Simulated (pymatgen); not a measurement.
# X-ray and neutron powder patterns of ZnS

ZnS (space group F4̄3m, No. 216); a = 5.404 Å. Both patterns were computed from this one structure by kinematic theory, for Cu Kα radiation (1.5418 Å) and neutrons of 1.594 Å (nuclear scattering alone). The axis d doesn’t depend on the wavelength, so lines of the same planes stand at the same place.

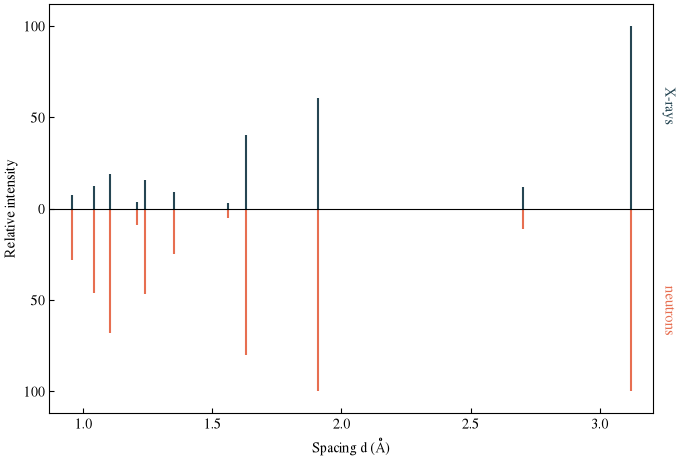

(111), at d = 3.120 Å, is the strongest line with both in the range shown. (422) goes from 19 % with X-rays to 68 % with neutrons. X-rays scatter from electrons, so Zn with 30 of them outweighs S with 16, and the atoms' scattering falls off towards small d. Neutrons scatter from nuclei, without such a fall-off, and with scattering lengths that have nothing to do with the number of electrons: 5.7 fm for Zn and 2.8 fm for S. The X-ray pattern was computed with the atoms at rest, the neutron pattern with a B factor of 0.9 Å². Both patterns are scaled to their strongest line in the range shown; lines under about 2 % are missing.

What the underlying runs cost (pymatgen, ZnS), all on 1 thread of Arm Neoverse N1, shared host:

| run | wall time |
| --- | --- |
| X-ray powder pattern | 2.6 s |
| neutron powder pattern | 2.6 s |
